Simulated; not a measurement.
## Run report: Sn$_{4}$O$_{11}$, geometry relaxation (part 1 of 3)

- system: Sn$_{4}$O$_{11}$ (slab, 30 atoms in the cell)
- method: DFT PBE+D3(BJ), scalar-relativistic, plane waves, PAW, no spin polarisation

The structure derives from an entry of the Crystallography Open Database. The input holds or restrains some coordinates. It belongs to a series of runs on one base structure; here: 2 O3 a cell, flat, over a top Sn site. Figures and captions count atoms from 1; the log counts them from 0 in places.

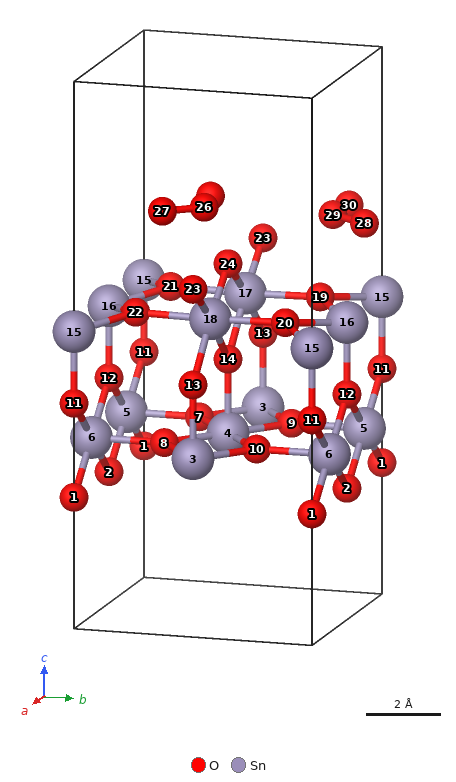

The starting structure (ball-and-stick view of the cell of the calculation, with the vacuum cut short, seen slightly off an axis; atoms are numbered from 1 in the order of the input). An atom can appear more than once, as a periodic image.

### The input
```yaml
crystal:
  lattice:
    - [6.4600897544, 0.0, 0.0]
    - [0.0, 6.7788694381, 0.0]
    - [0.0, 0.0, 24.0167812915]
  atoms:
    - { symbol: O, position: [0.0, 0.0, 0.3331004227] }
    - { symbol: O, position: [0.5, 0.0, 0.3331004227] }
    - { symbol: Sn, position: [0.0, 0.5, 0.3877985636] }
    - { symbol: Sn, position: [0.5, 0.5, 0.3877985636] }
    - { symbol: Sn, position: [0.25, 0.0, 0.3877985636] }
    - { symbol: Sn, position: [0.75, 0.0, 0.3877985636] }
    - { symbol: O, position: [0.25, 0.3062105638, 0.3877985636] }
    - { symbol: O, position: [0.75, 0.3062105638, 0.3877985636] }
    - { symbol: O, position: [0.25, 0.6937894362, 0.3877985636] }
    - { symbol: O, position: [0.75, 0.6937894362, 0.3877985636] }
    - { symbol: O, position: [0.0, 0.0, 0.4424967045] }
    - { symbol: O, position: [0.5, 0.0, 0.4424967045] }
    - { symbol: O, position: [0.0, 0.5, 0.4736655427] }
    - { symbol: O, position: [0.5, 0.5, 0.4736655427] }
    - { symbol: Sn, position: [0.0, 0.0, 0.5260498983] }
    - { symbol: Sn, position: [0.5, 0.0, 0.5260498983] }
    - { symbol: Sn, position: [0.25, 0.5, 0.5355641604] }
    - { symbol: Sn, position: [0.75, 0.5, 0.5355641604] }
    - { symbol: O, position: [0.25, 0.8141517322, 0.5372087755] }
    - { symbol: O, position: [0.75, 0.8141517322, 0.5372087755] }
    - { symbol: O, position: [0.25, 0.1858482678, 0.5372087755] }
    - { symbol: O, position: [0.75, 0.1858482678, 0.5372087755] }
    - { symbol: O, position: [0.0, 0.5, 0.5848038308] }
    - { symbol: O, position: [0.5, 0.5, 0.5848038308] }
    - { symbol: O, position: [0.75, 0.5, 0.6784883247] }
    - { symbol: O, position: [0.9573481896, 0.5347295069, 0.6784883247] }
    - { symbol: O, position: [1.0800889573, 0.3951608895, 0.6784883247] }
    - { symbol: O, position: [1.25, 1.0, 0.6264413836] }
    - { symbol: O, position: [1.1331500853, 0.8331138347, 0.6264413836] }
    - { symbol: O, position: [0.9424639641, 0.8449165901, 0.6264413836] }
basis:
  ecutwfc: 420
kpoints:
  mp_grid: { grid: [3, 2, 1] }
hamiltonian:
  xc: pbe
  dispersion: d3bj
scf:
  occupations: { method: gaussian, width: 0.05 }
output:
  forces: true
  eigenvalues: true
  write_density: true
  write_potential: true
  elf: true
  volumetric_format: npy
relax:
  adjacent_minimum: "off"
  f_tol: 0.04
  max_steps: 100
  constraints: [{ sites: [0, 1, 2, 3, 4, 5, 6, 7, 8, 9, 10, 11] }]
efield:
  axis: 3
  dipole_correction: true
  ramp_width: 0.04
```

Hardware: 4 threads of Intel Xeon (Sapphire Rapids), 32 GiB of memory available, shared host.

Launch command:
```bash
dft run input.yaml --threads 4 --pin off --max-ram 10240MiB --backend cpu --events-out ev --progress --plain --runs-dir out
```

### Log
```
Engine: dft, x86_64-unknown-linux-gnu
Pseudopotentials: kind: paw
Pseudopotential: O, paw, valence charge 6, recommended cutoff 420 eV (normal), O.paw
Pseudopotential: Sn, paw, valence charge 14, recommended cutoff 420 eV (normal), Sn.paw
Functional definition: PBE
  parameter kappa = 0.804
  parameter beta = 0.06672455060314922
  exchange = pbe_x(kappa = kappa, mu = beta*pi^2/3)
  correlation = pbe_c(beta = beta)
Crystal: 30 atoms, lattice volume = 1051.745 Å³
Basis set: ecut = 420 eV, 20583 PW (Γ), exchange–correlation on 90×96×324 points (8 copies of the dense FFT grid, shifted against one another)
Bands: 152, of which v1, the nominal top of the filled ones, is band 122 counted from 1 (121 counted from 0)
Symmetry: 1 space group operations
Space group: P1 (ITA 1), of the structure as read, at distance tolerance 1.0e-4 Å
k-points: 4 of 6 (time reversal used)
Non-local potential: O, projectors of the file, l = 0: 2, l = 1: 2, l = 2: 1
Non-local potential: Sn, projectors of the file, l = 0: 2, l = 1: 2, l = 2: 2, l = 3: 2
PAW form: soft (Blöchl's): semilocal exchange-correlation on the pseudo side does not see the compensation charge
PAW one-centre angular grid: O, 110 points (default); XC on 64 Gauss nodes
PAW one-centre angular grid: Sn, 590 points (default); XC on 64 Gauss nodes
Initial density: superposition of atomic densities (neutral atoms: chi_scale 0, normalization atom), corrected by the library's trained network
Initial wavefunctions: pseudopotential atomic-orbital guess
Functional: x = pbe(κ = 0.804, μ = 0.2195149727645171), c = pbe(β = 0.06672455060314922)
SCF iter   1: F=—  HF=-60655.288899 eV  |F-HF|=—  |Δ(HF+E_count)|=         —  Δρ=1.04e-2  dr2=1.00e0  ethr=1.77e-3  p=-0.060 e·Å  D=-1.03e-2 V/Å  ΔV_dip=0.25 eV  dr2_dipole=1.20e-5  V_vac-E_F(+/−)=6.76/6.52 eV  ⟨swp⟩=7.0  Hψ=2710  notcnv=0  defer=53
efield: sawtooth ramp at fractional position 0.9858 (placed from the atoms, in the widest stretch of the axis that holds none; the zero of the levels goes with the place), width 0.0400; the density the first Hamiltonian is built on has a dipole p = -0.060 e·Å; the dipole correction subtracts the counter field D = -1.03e-2 V/Å, which shifts the + side's vacuum level by +0.25 eV against the − side's; the planar-averaged density in the ramp window peaks in size at 9.8e-6 e/Å³
preconditioner: auto → Resta (q_TF=auto, 2.139 Å⁻¹)  ε∞=2.0  [insulator: Δε(μ)=0.683 eV  Ē_g=17.545 eV  σ=0.050 eV  W_gap=1.00  n_scr=172 (ndim 8)  ℏωp=17.9 eV  f_vac=0.622  D(μ)=0.00/eV (n_scr^D=0)  ε∞_Penn≈2.0  vacuum switching on, ρ_ref=2.2e-2 e/Å³]
SCF iter   2: F=—  HF=-60655.253804 eV  |F-HF|=—  |Δ(HF+E_count)|=   3.51e-2  Δρ=1.29e-2  dr2=2.11e0  ethr=4.10e-4  p=-0.067 e·Å  D=-1.15e-2 V/Å  ΔV_dip=0.28 eV  dr2_dipole=7.38e-2  V_vac-E_F(+/−)=6.92/6.64 eV  ⟨swp⟩=3.0  Hψ=1228  notcnv=0  defer=97
preconditioner: auto → LDOS  [insulator: Δε(μ)=0.065 eV  Ē_g=17.601 eV  σ=0.050 eV  W_gap=0.63  n_scr=172 (ndim 8)  ℏωp=17.9 eV  f_vac=0.622  D(μ)=10.56/eV (n_scr^D=42)  ε∞_Penn≈2.0  β→1.0]
SCF iter   3: F=—  HF=-60655.086826 eV  |F-HF|=—  |Δ(HF+E_count)|=   1.67e-1  Δρ=4.17e-3  dr2=1.64e-1  ethr=4.10e-4  p=-0.073 e·Å  D=-1.26e-2 V/Å  ΔV_dip=0.30 eV  dr2_dipole=3.21e-4  V_vac-E_F(+/−)=6.91/6.61 eV  ⟨swp⟩=2.8  Hψ=853  notcnv=0  defer=97
SCF iter   4: F=—  HF=-60655.069847 eV  |F-HF|=—  |Δ(HF+E_count)|=   1.70e-2  Δρ=2.47e-3  dr2=5.58e-2  ethr=6.72e-5  p=-0.082 e·Å  D=-1.41e-2 V/Å  ΔV_dip=0.34 eV  dr2_dipole=1.09e-5  V_vac-E_F(+/−)=6.97/6.63 eV  ⟨swp⟩=2.0  Hψ=1196  notcnv=0  defer=97
SCF iter   5: F=—  HF=-60655.058567 eV  |F-HF|=—  |Δ(HF+E_count)|=   1.13e-2  Δρ=7.03e-4  dr2=5.22e-3  ethr=2.28e-5  p=-0.089 e·Å  D=-1.54e-2 V/Å  ΔV_dip=0.37 eV  dr2_dipole=4.67e-6  V_vac-E_F(+/−)=7.04/6.67 eV  ⟨swp⟩=2.0  Hψ=1007  notcnv=0  defer=97
SCF iter   6: F=—  HF=-60655.059759 eV  |F-HF|=—  |Δ(HF+E_count)|=   1.19e-3  Δρ=3.33e-4  dr2=1.16e-3  ethr=2.14e-6  p=-0.092 e·Å  D=-1.58e-2 V/Å  ΔV_dip=0.38 eV  dr2_dipole=6.07e-6  V_vac-E_F(+/−)=7.06/6.68 eV  ⟨swp⟩=2.0  Hψ=694  notcnv=0  defer=97
SCF iter   7: F=—  HF=-60655.060518 eV  |F-HF|=—  |Δ(HF+E_count)|=   7.59e-4  Δρ=1.41e-4  dr2=1.90e-4  ethr=4.75e-7  p=-0.094 e·Å  D=-1.61e-2 V/Å  ΔV_dip=0.39 eV  dr2_dipole=1.23e-6  V_vac-E_F(+/−)=7.07/6.69 eV  ⟨swp⟩=2.0  Hψ=747  notcnv=0  defer=97
SCF iter   8: F=—  HF=-60655.060808 eV  |F-HF|=—  |Δ(HF+E_count)|=   2.90e-4  Δρ=4.80e-5  dr2=2.20e-5  ethr=7.78e-8  p=-0.094 e·Å  D=-1.62e-2 V/Å  ΔV_dip=0.39 eV  dr2_dipole=6.47e-7  V_vac-E_F(+/−)=7.08/6.69 eV  ⟨swp⟩=2.0  Hψ=757  notcnv=0  defer=97
SCF iter   9: F=-60655.060892 eV  HF=-60655.060875 eV  |F-HF|=1.75e-5  |Δ(HF+E_count)|=   6.68e-5  Δρ=2.40e-5  dr2=8.02e-6  ethr=9.03e-9  p=-0.094 e·Å  D=-1.62e-2 V/Å  ΔV_dip=0.39 eV  dr2_dipole=5.35e-7  V_vac-E_F(+/−)=7.08/6.69 eV  ⟨swp⟩=32.2  Hψ=7639  notcnv=0
SCF 1 converged in 9 iterations: F = -60655.060892 eV  dr2 = 8.02e-6
  Residual-converged pass: ⟨swp⟩=1.0  Hψ=624  notcnv=0  max |occ|·‖R‖ = 6.8e-9 eV (tolerance 1.0e-8 eV)  dr2=8.02e-6  dr2_onsite=2.16e-7  max |Δocc| = 7.2e-19
  greatest PAW one-centre occupation: 0.996 electrons in one spin orbital (limit 2), on the Sn atom at site 14 (counted from 0), in its partial waves of l = 2
relax step   1: F+E_penalty+E_count = -60655.06089214 eV  Δ(F+E_penalty+E_count) = +0.000e0 eV  max|allowed force component| = 2.891e0 eV/Å  Δτ_max = 0.0000 Å  (9 SCF iters, dr2 threshold 4.00e-5 eV, accepted)
Initial density: handed on by an earlier stage of this run
Initial wavefunctions: those handed on with the density
iter 1 solved again at ethr=3.61e-4 eV; its pass at ethr=3.10e-3 eV (dr2=8.80e-1 eV) is discarded
SCF iter   1: F=—  HF=-60656.095042 eV  |F-HF|=—  |Δ(HF+E_count)|=         —  Δρ=1.52e-2  dr2=8.79e-1  ethr=3.61e-4  p=-0.094 e·Å  D=-1.62e-2 V/Å  ΔV_dip=0.39 eV  dr2_dipole=9.33e-3  V_vac-E_F(+/−)=7.13/6.74 eV  ⟨swp⟩=1.0  Hψ=2315  notcnv=0  defer=81
efield: sawtooth ramp at fractional position 0.9858 (handed on by an earlier solve), width 0.0400; the density the first Hamiltonian is built on has a dipole p = -0.094 e·Å; the dipole correction subtracts the counter field D = -1.62e-2 V/Å, which shifts the + side's vacuum level by +0.39 eV against the − side's; the planar-averaged density in the ramp window peaks in size at 1.2e-6 e/Å³
preconditioner: auto → Resta (q_TF=auto, 2.139 Å⁻¹)  ε∞=2.0  [insulator: Δε(μ)=0.207 eV  Ē_g=17.634 eV  σ=0.050 eV  W_gap=1.00  n_scr=172 (ndim 8)  ℏωp=17.9 eV  f_vac=0.620  D(μ)=0.17/eV (n_scr^D=0)  ε∞_Penn≈2.0  vacuum switching on, ρ_ref=2.3e-2 e/Å³]
SCF iter   2: F=—  HF=-60656.327424 eV  |F-HF|=—  |Δ(HF+E_count)|=   2.32e-1  Δρ=3.44e-2  dr2=3.44e1  ethr=3.60e-4  p=-0.001 e·Å  D=-1.20e-4 V/Å  ΔV_dip=0.00 eV  dr2_dipole=1.02e1  V_vac-E_F(+/−)=6.89/6.89 eV  ⟨swp⟩=2.5  Hψ=1023  notcnv=0  defer=81  recentre
preconditioner: auto → LDOS  [metal: Δε(μ)=0.031 eV  Ē_g=17.618 eV  σ=0.050 eV  W_gap=0.33  n_scr=172 (ndim 8)  ℏωp=17.9 eV  f_vac=0.620  D(μ)=37.14/eV (n_scr^D=294)  β→1.0]
SCF iter   3: F=—  HF=-60656.018489 eV  |F-HF|=—  |Δ(HF+E_count)|=   3.09e-1  Δρ=1.05e-2  dr2=4.63e-1  ethr=3.60e-4  p=-0.086 e·Å  D=-1.47e-2 V/Å  ΔV_dip=0.35 eV  dr2_dipole=7.38e-3  V_vac-E_F(+/−)=7.11/6.75 eV  ⟨swp⟩=2.0  Hψ=1098  notcnv=0  defer=95
SCF iter   4: F=—  HF=-60655.965472 eV  |F-HF|=—  |Δ(HF+E_count)|=   5.30e-2  Δρ=1.94e-3  dr2=4.11e-2  ethr=1.90e-4  p=-0.060 e·Å  D=-1.03e-2 V/Å  ΔV_dip=0.25 eV  dr2_dipole=4.80e-3  V_vac-E_F(+/−)=7.00/6.75 eV  ⟨swp⟩=2.0  Hψ=1021  notcnv=0  defer=95
SCF iter   5: F=—  HF=-60655.975931 eV  |F-HF|=—  |Δ(HF+E_count)|=   1.05e-2  Δρ=1.19e-3  dr2=2.39e-2  ethr=1.68e-5  p=-0.057 e·Å  D=-9.86e-3 V/Å  ΔV_dip=0.24 eV  dr2_dipole=4.14e-3  V_vac-E_F(+/−)=7.00/6.77 eV  ⟨swp⟩=2.0  Hψ=1053  notcnv=0  defer=97
SCF iter   6: F=—  HF=-60655.977016 eV  |F-HF|=—  |Δ(HF+E_count)|=   1.09e-3  Δρ=8.39e-4  dr2=1.51e-2  ethr=9.79e-6  p=-0.055 e·Å  D=-9.53e-3 V/Å  ΔV_dip=0.23 eV  dr2_dipole=3.60e-3  V_vac-E_F(+/−)=7.00/6.77 eV  ⟨swp⟩=2.0  Hψ=932  notcnv=0  defer=97
SCF iter   7: F=—  HF=-60655.976591 eV  |F-HF|=—  |Δ(HF+E_count)|=   4.25e-4  Δρ=6.33e-4  dr2=9.72e-3  ethr=6.20e-6  p=-0.052 e·Å  D=-8.96e-3 V/Å  ΔV_dip=0.22 eV  dr2_dipole=2.51e-3  V_vac-E_F(+/−)=7.00/6.78 eV  ⟨swp⟩=1.0  Hψ=536  notcnv=0  defer=97
SCF iter   8: F=—  HF=-60655.976166 eV  |F-HF|=—  |Δ(HF+E_count)|=   4.25e-4  Δρ=4.44e-4  dr2=4.82e-3  ethr=3.98e-6  p=-0.049 e·Å  D=-8.45e-3 V/Å  ΔV_dip=0.20 eV  dr2_dipole=1.33e-3  V_vac-E_F(+/−)=6.99/6.79 eV  ⟨swp⟩=1.0  Hψ=652  notcnv=0  defer=97
SCF iter   9: F=—  HF=-60655.976443 eV  |F-HF|=—  |Δ(HF+E_count)|=   2.77e-4  Δρ=2.31e-4  dr2=1.09e-3  ethr=1.97e-6  p=-0.046 e·Å  D=-7.90e-3 V/Å  ΔV_dip=0.19 eV  dr2_dipole=2.85e-4  V_vac-E_F(+/−)=6.98/6.80 eV  ⟨swp⟩=1.8  Hψ=570  notcnv=0  defer=97
SCF iter  10: F=—  HF=-60655.976636 eV  |F-HF|=—  |Δ(HF+E_count)|=   1.93e-4  Δρ=7.24e-5  dr2=5.97e-5  ethr=4.46e-7  p=-0.044 e·Å  D=-7.53e-3 V/Å  ΔV_dip=0.18 eV  dr2_dipole=2.73e-7  V_vac-E_F(+/−)=6.98/6.80 eV  ⟨swp⟩=2.2  Hψ=940  notcnv=0  defer=97
SCF iter  11: F=-60655.976669 eV  HF=-60655.976678 eV  |F-HF|=8.74e-6  |Δ(HF+E_count)|=   4.19e-5  Δρ=3.49e-5  dr2=3.43e-5  ethr=2.45e-8  p=-0.044 e·Å  D=-7.58e-3 V/Å  ΔV_dip=0.18 eV  dr2_dipole=1.16e-5  V_vac-E_F(+/−)=6.98/6.80 eV  ⟨swp⟩=29.2  Hψ=7336  notcnv=0
SCF 2 converged in 11 iterations: F = -60655.976669 eV  dr2 = 3.43e-5
[... from here on the iterations of each SCF are left out, up to the last one ...]
relax step   2: F+E_penalty+E_count = -60655.97666884 eV  Δ(F+E_penalty+E_count) = -9.158e-1 eV  max|allowed force component| = 1.791e0 eV/Å  Δτ_max = 0.1948 Å  (11 SCF iters, dr2 threshold 1.00e-4 eV, accepted)
[... from here on the SCF iterations and repeated set-up lines of each step are left out, up to the last step ...]
SCF 3 converged in 10 iterations: F = -60656.355230 eV  dr2 = 1.42e-5
relax step   3: F+E_penalty+E_count = -60656.35523044 eV  Δ(F+E_penalty+E_count) = -3.786e-1 eV  max|allowed force component| = 2.260e0 eV/Å  Δτ_max = 0.1950 Å  (10 SCF iters, dr2 threshold 1.00e-4 eV, accepted)
SCF 4 converged in 12 iterations: F = -60656.625005 eV  dr2 = 8.42e-6
relax step   4: F+E_penalty+E_count = -60656.62500460 eV  Δ(F+E_penalty+E_count) = -2.698e-1 eV  max|allowed force component| = 1.834e0 eV/Å  Δτ_max = 0.2000 Å  (12 SCF iters, dr2 threshold 1.00e-4 eV, accepted)
SCF 5 converged in 12 iterations: F = -60656.832456 eV  dr2 = 7.64e-5
relax step   5: F+E_penalty+E_count = -60656.83245641 eV  Δ(F+E_penalty+E_count) = -2.075e-1 eV  max|allowed force component| = 1.206e0 eV/Å  Δτ_max = 0.2000 Å  (12 SCF iters, dr2 threshold 1.00e-4 eV, accepted)
SCF 6 converged in 15 iterations: F = -60656.939423 eV  dr2 = 1.96e-5
relax step   6: F+E_penalty+E_count = -60656.93942319 eV  Δ(F+E_penalty+E_count) = -1.070e-1 eV  max|allowed force component| = 1.089e0 eV/Å  Δτ_max = 0.2000 Å  (15 SCF iters, dr2 threshold 1.00e-4 eV, accepted)
SCF 7 converged in 9 iterations: F = -60657.035952 eV  dr2 = 7.15e-5
relax step   7: F+E_penalty+E_count = -60657.03595213 eV  Δ(F+E_penalty+E_count) = -9.653e-2 eV  max|allowed force component| = 6.387e-1 eV/Å  Δτ_max = 0.2000 Å  (9 SCF iters, dr2 threshold 1.00e-4 eV, accepted)
SCF 8 converged in 10 iterations: F = -60657.083525 eV  dr2 = 1.22e-5
relax step   8: F+E_penalty+E_count = -60657.08352538 eV  Δ(F+E_penalty+E_count) = -4.757e-2 eV  max|allowed force component| = 7.270e-1 eV/Å  Δτ_max = 0.1942 Å  (10 SCF iters, dr2 threshold 1.00e-4 eV, accepted)
SCF 9 converged in 14 iterations: F = -60657.131897 eV  dr2 = 7.10e-6
relax step   9: F+E_penalty+E_count = -60657.13189662 eV  Δ(F+E_penalty+E_count) = -4.837e-2 eV  max|allowed force component| = 2.215e-1 eV/Å  Δτ_max = 0.2000 Å  (14 SCF iters, dr2 threshold 1.00e-4 eV, accepted)
SCF 10 converged in 15 iterations: F = -60657.142133 eV  dr2 = 2.79e-6
relax step  10: F+E_penalty+E_count = -60657.14213269 eV  Δ(F+E_penalty+E_count) = -1.024e-2 eV  max|allowed force component| = 6.907e-1 eV/Å  Δτ_max = 0.1951 Å  (15 SCF iters, dr2 threshold 4.55e-6 eV, accepted)
SCF 11 converged in 14 iterations: F = -60657.159340 eV  dr2 = 7.20e-6
relax step  11: F+E_penalty+E_count = -60657.15934019 eV  Δ(F+E_penalty+E_count) = -1.721e-2 eV  max|allowed force component| = 3.955e-1 eV/Å  Δτ_max = 0.1082 Å  (14 SCF iters, dr2 threshold 4.43e-5 eV, accepted)
SCF 12 converged in 9 iterations: F = -60657.175071 eV  dr2 = 2.29e-5
relax step  12: F+E_penalty+E_count = -60657.17507077 eV  Δ(F+E_penalty+E_count) = -1.573e-2 eV  max|allowed force component| = 2.130e-1 eV/Å  Δτ_max = 0.2000 Å  (9 SCF iters, dr2 threshold 5.13e-5 eV, accepted)
SCF 13 converged in 17 iterations: F = -60657.175362 eV  dr2 = 1.42e-6
relax step  13: F+E_penalty+E_count = -60657.17536217 eV  Δ(F+E_penalty+E_count) = -2.914e-4 eV  max|allowed force component| = 1.942e-1 eV/Å  Δτ_max = 0.2000 Å  (17 SCF iters, dr2 threshold 1.32e-5 eV, accepted)
SCF 14 converged in 9 iterations: F = -60657.183870 eV  dr2 = 7.96e-6
relax step  14: F+E_penalty+E_count = -60657.18387016 eV  Δ(F+E_penalty+E_count) = -8.508e-3 eV  max|allowed force component| = 4.809e-1 eV/Å  Δτ_max = 0.1202 Å  (9 SCF iters, dr2 threshold 1.09e-5 eV, accepted)
SCF 15 converged in 9 iterations: F = -60657.199065 eV  dr2 = 1.88e-5
relax step  15: F+E_penalty+E_count = -60657.19906464 eV  Δ(F+E_penalty+E_count) = -1.519e-2 eV  max|allowed force component| = 1.814e-1 eV/Å  Δτ_max = 0.2000 Å  (9 SCF iters, dr2 threshold 1.00e-4 eV, accepted)
SCF 16 converged in 15 iterations: F = -60657.204617 eV  dr2 = 1.81e-6
relax step  16: F+E_penalty+E_count = -60657.20461695 eV  Δ(F+E_penalty+E_count) = -5.552e-3 eV  max|allowed force component| = 3.347e-1 eV/Å  Δτ_max = 0.1564 Å  (15 SCF iters, dr2 threshold 4.68e-6 eV, accepted)
SCF 17 converged in 12 iterations: F = -60657.204379 eV  dr2 = 8.47e-6
relax step  17: F+E_penalty+E_count = -60657.20437922 eV  Δ(F+E_penalty+E_count) = +2.377e-4 eV  max|allowed force component| = 5.590e-1 eV/Å  Δτ_max = 0.1978 Å  (12 SCF iters, dr2 threshold 1.59e-5 eV, rejected (line search))
SCF 18 converged in 17 iterations: F = -60657.211895 eV  dr2 = 6.28e-8
relax step  18: F+E_penalty+E_count = -60657.21189473 eV  Δ(F+E_penalty+E_count) = -7.278e-3 eV  max|allowed force component| = 2.741e-1 eV/Å  Δτ_max = 0.0989 Å  (17 SCF iters, accepted)
SCF 19 converged in 11 iterations: F = -60657.220744 eV  dr2 = 1.60e-5
relax step  19: F+E_penalty+E_count = -60657.22074429 eV  Δ(F+E_penalty+E_count) = -8.850e-3 eV  max|allowed force component| = 2.277e-1 eV/Å  Δτ_max = 0.0972 Å  (11 SCF iters, dr2 threshold 5.04e-5 eV, accepted)
SCF 20 converged in 11 iterations: F = -60657.228896 eV  dr2 = 2.15e-5
relax step  20: F+E_penalty+E_count = -60657.22889639 eV  Δ(F+E_penalty+E_count) = -8.152e-3 eV  max|allowed force component| = 2.547e-1 eV/Å  Δτ_max = 0.1461 Å  (11 SCF iters, dr2 threshold 3.48e-5 eV, accepted)
SCF 21 converged in 12 iterations: F = -60657.232566 eV  dr2 = 1.37e-5
relax step  21: F+E_penalty+E_count = -60657.23256559 eV  Δ(F+E_penalty+E_count) = -3.669e-3 eV  max|allowed force component| = 3.237e-1 eV/Å  Δτ_max = 0.1655 Å  (12 SCF iters, dr2 threshold 4.48e-5 eV, accepted)
SCF 22 converged in 8 iterations: F = -60657.235369 eV  dr2 = 3.27e-5
```

Cost: the PBE+D3(BJ) relaxation behind this (30 atoms in its input) needed 17 min of wall time on 4 threads of Intel Xeon Platinum 8488C (Sapphire Rapids). The machine was shared with other jobs. The program was a development build.
